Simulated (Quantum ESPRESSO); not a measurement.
# Li2O (Fm-3m): from the cell to the phonon bands

How does Li2O (Fm-3m) vibrate, and is this structure a minimum?

Main program and level: Quantum ESPRESSO 7.5; DFT PBE, scalar-relativistic, plane waves, PseudoDojo norm-conserving pseudopotentials.

**What experiment says.**

“Metastable Cation-Disordered Niobium Tungsten Oxides as Li-ion Battery Anode Materials” (2023, arxiv:2306.08735) reports for Li2O, antifluorite, by Raman spectroscopy (reference compound, spectrum in the supplementary information): Raman mode (T2g) about 520 cm⁻¹ [reference compound quoted in passing for comparison; spectrum shown only in the …].

## Step 1: Set-up

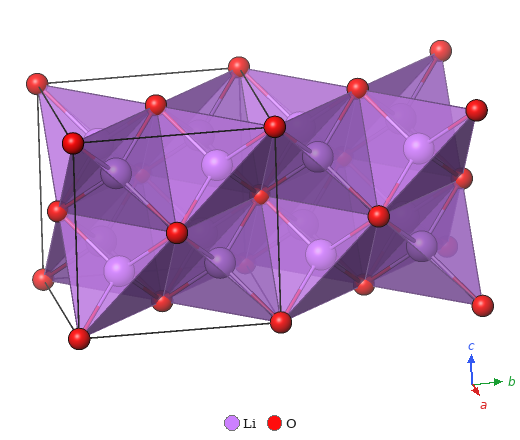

The starting structure, seen slightly off an axis (lithium purple, oxygen red). 1×2×1 cells are drawn. This picture shows the conventional cell, with its axes. Some periodic images of atoms are drawn too.

## Step 2: A probe with smearing

A cheap run with smearing and empty bands tells whether the crystal has a gap, which decides between fixed occupations and smearing later on.

File probe.in:

```
 &control
    calculation='scf',
    prefix='x',
    outdir='./tmp',
    pseudo_dir='./pseudo',
    tprnfor=.true.,
    tstress=.true.,
    verbosity='high',
 /
 &system
    ibrav=0,
    nat=3,
    ntyp=2,
    ecutwfc=92.0,
    occupations='smearing',
    smearing='gaussian',
    degauss=0.01,
 /
 &electrons
    conv_thr=1.0d-07,
    mixing_beta=0.7,
    electron_maxstep=100,
 /
ATOMIC_SPECIES
 Li      6.9400  Li.upf
 O      15.9990  O.upf
CELL_PARAMETERS angstrom
    -2.305000000    0.000000000    2.305000000
     0.000000000    2.305000000    2.305000000
    -2.305000000    2.305000000    0.000000000
ATOMIC_POSITIONS crystal
 Li     0.750000000   0.750000000   0.750000000
 Li     0.250000000   0.250000000   0.250000000
 O      0.000000000   0.000000000   0.000000000
K_POINTS automatic
 6 6 6 0 0 0
```

The run is started by

```bash
> OMP_NUM_THREADS=1 mpirun -n 4 pw.x -nk 4 -in probe.in > probe.out
```

Output:

```text
[banners, grids, parts of the stress and lines that vanish by symmetry left out]
Program PWSCF v.7.5
     Message from routine setup:
     using ibrav=0 with symmetry is DISCOURAGED, use correct ibrav instead
[...]
kinetic-energy cutoff     =      92.0000  Ry
     charge density cutoff     =     368.0000  Ry
     scf convergence threshold =      1.0E-07
[...]
Exchange-correlation= PBE
                           (   1   4   3   4   0   0   0)
[...]
48 Sym. Ops., with inversion, found
[...]
(     0          1          0      )
                  (     0          0          1      )
[...]
(  0.0000000  1.0000000  0.0000000 )
                  ( -0.0000000 -0.0000000  1.0000000 )
[...]
(     1          0         -1      )
                  (     0          0         -1      )
[...]
(     0          1         -1      )
                  (     0          1          0      )
[...]
( -1.0000000  0.0000000  0.0000000 )
                  (  0.0000000  1.0000000 -0.0000000 )
[...]
number of k points=    16  Gaussian smearing, width (Ry)=  0.0100
[...]
End of self-consistent calculation
[...]
the Fermi energy is     3.8849 ev
!    total energy              =     -62.13904621 Ry
[...]
convergence has been achieved in   7 iterations
[...]
atom    1 type  1   force =    -0.00000000   -0.00000000    0.00000000
     atom    2 type  1   force =     0.00000000    0.00000000   -0.00000000
     atom    3 type  2   force =    -0.00000000    0.00000000   -0.00000000
[...]
Total force =     0.000000     Total SCF correction =     0.000000
[...]
total   stress  (Ry/bohr**3)                   (kbar)     P=        5.87
[...]
XML data file, charge density, pseudopotentials, collected wavefunctions

   JOB DONE.
```

The job ended after 2.3 s (4 MPI ranks of Arm Neoverse V1, shared host).

Numbers from this step:

| Item | Value |
| --- | --- |
| volume per atom | 8.164 Å³ |
| pressure | 0.587 GPa |
| gap on the k-mesh | 5.018 eV |

A gap of 5.0 eV opens on this mesh, so the crystal is taken as an insulator; the start stands at 0.59 GPa.

## Step 3: Relaxation

The relaxation runs at a cutoff a fifth above that of the response, since stress converges more slowly with the basis than frequencies do. Forces and stress are brought to rest with tight thresholds.

File relax.in:

```
 &control
    calculation='vc-relax',
    prefix='x',
    outdir='./tmp',
    pseudo_dir='./pseudo',
    tprnfor=.true.,
    tstress=.true.,
    forc_conv_thr=2.0d-05,
    etot_conv_thr=1.0d-07,
    nstep=40,
 /
 &system
    ibrav=0,
    nat=3,
    ntyp=2,
    ecutwfc=110,
    occupations='fixed',
    nbnd=8,
 /
 &electrons
    conv_thr=1.0d-11,
    mixing_beta=0.7,
    electron_maxstep=100,
 /
 &ions
 /
 &cell
    press_conv_thr=0.2,
 /
ATOMIC_SPECIES
 Li      6.9400  Li.upf
 O      15.9990  O.upf
CELL_PARAMETERS angstrom
    -2.305000000    0.000000000    2.305000000
     0.000000000    2.305000000    2.305000000
    -2.305000000    2.305000000    0.000000000
ATOMIC_POSITIONS crystal
 Li     0.750000000   0.750000000   0.750000000
 Li     0.250000000   0.250000000   0.250000000
 O      0.000000000   0.000000000   0.000000000
K_POINTS automatic
 8 8 8 0 0 0
```

The run is started by

```bash
> OMP_NUM_THREADS=1 mpirun -n 4 pw.x -nk 4 -in relax.in > relax.out
```

Output:

```text
[banners, grids, parts of the stress and lines that vanish by symmetry left out]
[banner, memory and clock lines left out]
Program PWSCF v.7.5

[...]
kinetic-energy cutoff     =     110.0000  Ry
     charge density cutoff     =     440.0000  Ry
     scf convergence threshold =      1.0E-11
[...]
energy convergence thresh.=      1.0E-07
     force convergence thresh. =      2.0E-05
     press convergence thresh. =      2.0E-01
     Exchange-correlation= PBE
                           (   1   4   3   4   0   0   0)
[...]
48 Sym. Ops., with inversion, found
[...]
number of k points=    29
[...]
End of self-consistent calculation
[...]
highest occupied, lowest unoccupied level (ev):     2.8421    7.8607
!    total energy              =     -62.13906246 Ry
[...]
convergence has been achieved in  10 iterations
[...]
atom    1 type  1   force =     0.00000000    0.00000000   -0.00000000
     atom    2 type  1   force =    -0.00000000   -0.00000000    0.00000000
     atom    3 type  2   force =     0.00000000   -0.00000000    0.00000000
     Total force =     0.000000     Total SCF correction =     0.000000
[...]
total   stress  (Ry/bohr**3)                   (kbar)     P=        6.57
[...]
number of bfgs steps    =   0
[...]
CELL_PARAMETERS (angstrom)
[...]
ATOMIC_POSITIONS (crystal)
Li               0.7500000000        0.7500000000        0.7500000000
Li               0.2500000000        0.2500000000        0.2500000000
O                0.0000000000        0.0000000000       -0.0000000000
[...]
New effective cutoffs (rho, wfc):  438.06  109.73
[...]
End of self-consistent calculation
[...]
highest occupied, lowest unoccupied level (ev):     2.8195    7.8314
!    total energy              =     -62.13908203 Ry
[...]
convergence has been achieved in   6 iterations
[...]
atom    1 type  1   force =     0.00000000    0.00000000   -0.00000000
     atom    2 type  1   force =     0.00000000    0.00000000    0.00000000
     atom    3 type  2   force =    -0.00000000   -0.00000000    0.00000000
     Total force =     0.000000     Total SCF correction =     0.000000
[...]
total   stress  (Ry/bohr**3)                   (kbar)     P=        3.83
[...]
number of bfgs steps    =   1
[...]
CELL_PARAMETERS (angstrom)
[...]
ATOMIC_POSITIONS (crystal)
Li               0.7500000000        0.7500000000        0.7500000000
[...]
New effective cutoffs (rho, wfc):  436.99  109.47
[...]
End of self-consistent calculation
[...]
highest occupied, lowest unoccupied level (ev):     2.7948    7.7993
!    total energy              =     -62.13909176 Ry
[...]
convergence has been achieved in   7 iterations
[...]
atom    1 type  1   force =    -0.00000000   -0.00000000    0.00000000
     atom    2 type  1   force =     0.00000000    0.00000000   -0.00000000
     atom    3 type  2   force =    -0.00000000   -0.00000000   -0.00000000
     Total force =     0.000000     Total SCF correction =     0.000000
[...]
total   stress  (Ry/bohr**3)                   (kbar)     P=        0.86
[...]
number of bfgs steps    =   2
[...]
CELL_PARAMETERS (angstrom)
[...]
ATOMIC_POSITIONS (crystal)
[...]
New effective cutoffs (rho, wfc):  436.67  109.39
[...]
End of self-consistent calculation
[...]
highest occupied, lowest unoccupied level (ev):     2.7876    7.7900
!    total energy              =     -62.13909229 Ry
[...]
convergence has been achieved in   7 iterations
[...]
atom    1 type  1   force =     0.00000000    0.00000000   -0.00000000
     atom    2 type  1   force =    -0.00000000   -0.00000000    0.00000000
     atom    3 type  2   force =     0.00000000    0.00000000    0.00000000
     Total force =     0.000000     Total SCF correction =     0.000000
[...]
total   stress  (Ry/bohr**3)                   (kbar)     P=        0.01
[...]
number of bfgs steps    =   3
[...]
small trust_radius: resetting bfgs history
[...]
CELL_PARAMETERS (angstrom)
[...]
ATOMIC_POSITIONS (crystal)
[...]
New effective cutoffs (rho, wfc):  436.67  109.39
[...]
End of self-consistent calculation
[...]
highest occupied, lowest unoccupied level (ev):     2.7876    7.7899
!    total energy              =     -62.13909229 Ry
[...]
convergence has been achieved in   3 iterations
[...]
atom    1 type  1   force =    -0.00000000    0.00000000    0.00000000
     atom    2 type  1   force =     0.00000000   -0.00000000    0.00000000
     atom    3 type  2   force =     0.00000000    0.00000000    0.00000000
     Total force =     0.000000     Total SCF correction =     0.000000
[...]
total   stress  (Ry/bohr**3)                   (kbar)     P=        0.00
[...]
bfgs converged in   5 scf cycles and   4 bfgs steps
[...]
End of BFGS Geometry Optimization
     Final enthalpy           =     -62.1390922890 Ry
     File ./tmp/x.bfgs deleted, as requested
[...]
CELL_PARAMETERS (angstrom)
[...]
ATOMIC_POSITIONS (crystal)
[...]
Li               0.2500000000        0.2500000000        0.2500000000
O                0.0000000000        0.0000000000       -0.0000000000
[...]
Final scf calculation at the relaxed structure.
[...]
kinetic-energy cutoff     =     110.0000  Ry
     charge density cutoff     =     440.0000  Ry
     scf convergence threshold =      1.0E-13
[...]
press convergence thresh. =      2.0E-01
     Exchange-correlation= PBE
                           (   1   4   3   4   0   0   0)
[...]
48 Sym. Ops., with inversion, found
[...]
number of k points=    29
[...]
End of self-consistent calculation
[...]
highest occupied, lowest unoccupied level (ev):     2.7876    7.7899
!    total energy              =     -62.13909248 Ry
[...]
convergence has been achieved in  13 iterations
[...]
atom    1 type  1   force =    -0.00000000   -0.00000000    0.00000000
     atom    2 type  1   force =    -0.00000000    0.00000000   -0.00000000
     atom    3 type  2   force =     0.00000000    0.00000000   -0.00000000
     Total force =     0.000000     Total SCF correction =     0.000000
[...]
total   stress  (Ry/bohr**3)                   (kbar)     P=        0.00
[...]
XML data file, charge density, pseudopotentials, collected wavefunctions
```

Elapsed: 24 s, on 4 MPI ranks.

Step by step:

| step | energy less that of the first step (eV) | largest force (eV/Å) | pressure (GPa) | volume (Å³) |
| --- | --- | --- | --- | --- |
| 1 | 0.0000 | 0.0000 | 0.66 | 24.49 |
| 2 | -0.0003 | 0.0000 | 0.38 | 24.58 |
| 3 | -0.0004 | 0.0000 | 0.09 | 24.67 |
| 4 | -0.0004 | 0.0000 | 0.00 | 24.69 |
| 5 | -0.0004 | 0.0000 | 0.00 | 24.69 |
| 6 | -0.0004 | 0.0000 | 0.00 | 24.69 |

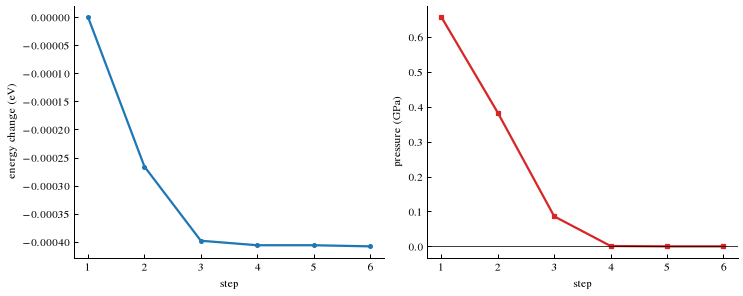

Energy and pressure along the relaxation.

| conventional cell, symmetrised | before | after | change |
| --- | --- | --- | --- |
| a (Å) | 4.610 | 4.622 | +0.3 % |
| b (Å) | 4.610 | 4.622 | +0.3 % |
| c (Å) | 4.610 | 4.622 | +0.3 % |
| volume (Å³/atom) | 8.16 | 8.23 | +0.8 % |

The relaxed structure:

```
CELL_PARAMETERS angstrom
-2.31123 0.00000 2.31123
0.00000 2.31123 2.31123
-2.31123 2.31123 0.00000
ATOMIC_POSITIONS crystal
Li 0.75000 0.75000 0.75000
Li 0.25000 0.25000 0.25000
O 0.00000 0.00000 0.00000
```

The last row of the table of steps is pw.x's closing run on a basis chosen anew for the final cell, so its energy can jump.

This step gave:

```
volume per atom   : 8.231 Å³
pressure          : 0 GPa
gap on the k-mesh : 5.002 eV
```

The volume changes by +0.8 % from the cell with which this run began.

## Step 4: Ground state

Perturbation theory inherits every error of the wavefunctions, so the threshold is set near the limit of the arithmetic. With a gap, occupations are fixed, which also allows the response to an electric field.

File scf.in:

```
 &control
    calculation='scf',
    prefix='x',
    outdir='./tmp',
    pseudo_dir='./pseudo',
    tprnfor=.true.,
    tstress=.true.,
 /
 &system
    ibrav=0,
    nat=3,
    ntyp=2,
    ecutwfc=92.0,
    occupations='fixed',
    nbnd=8,
 /
 &electrons
    conv_thr=1.0d-12,
    mixing_beta=0.7,
    electron_maxstep=100,
 /
ATOMIC_SPECIES
 Li      6.9400  Li.upf
 O      15.9990  O.upf
CELL_PARAMETERS angstrom
    -2.311232852    0.000000000    2.311232852
     0.000000000    2.311232852    2.311232852
    -2.311232852    2.311232852    0.000000000
ATOMIC_POSITIONS crystal
 Li     0.750000000   0.750000000   0.750000000
 Li     0.250000000   0.250000000   0.250000000
 O      0.000000000   0.000000000   0.000000000
K_POINTS automatic
 8 8 8 0 0 0
```

The run is started by

```bash
> OMP_NUM_THREADS=1 mpirun -n 4 pw.x -nk 4 -in scf.in > scf.out
```

Output:

```text
[banners, grids, parts of the stress and lines that vanish by symmetry left out]
[banner, memory and clock lines left out]
Program PWSCF v.7.5

[...]
kinetic-energy cutoff     =      92.0000  Ry
     charge density cutoff     =     368.0000  Ry
     scf convergence threshold =      1.0E-12
[...]
Exchange-correlation= PBE
                           (   1   4   3   4   0   0   0)
[...]
48 Sym. Ops., with inversion, found
[...]
number of k points=    29
[...]
End of self-consistent calculation
[...]
highest occupied, lowest unoccupied level (ev):     2.7876    7.7900
!    total energy              =     -62.13907911 Ry
[...]
convergence has been achieved in  13 iterations
[...]
atom    1 type  1   force =     0.00000000   -0.00000000    0.00000000
     atom    2 type  1   force =    -0.00000000    0.00000000   -0.00000000
     atom    3 type  2   force =     0.00000000    0.00000000    0.00000000
     Total force =     0.000000     Total SCF correction =     0.000000
[...]
total   stress  (Ry/bohr**3)                   (kbar)     P=       -0.05
[...]
XML data file, charge density, pseudopotentials, collected wavefunctions
```

Wall time 4.6 s (4 MPI ranks); 18 s of CPU time.

Numbers from this step:

```
pressure : -0.005 GPa
```

The cell stands at -0.005 GPa, close enough for phonons.

(Part 1 of 5 ends here.)

[Host names and launcher messages were left out of these logs when they were recorded.]

[Logs are printed without paths, hosts, clocks, repeated set-up lines and the standing remarks that a program may print on its own settings, such as how far it seeks lower states.]

[Hosts, paths, dates, database ids (printed as entryN), source tags and the programs' standing remarks are cut or masked in the printed files.]
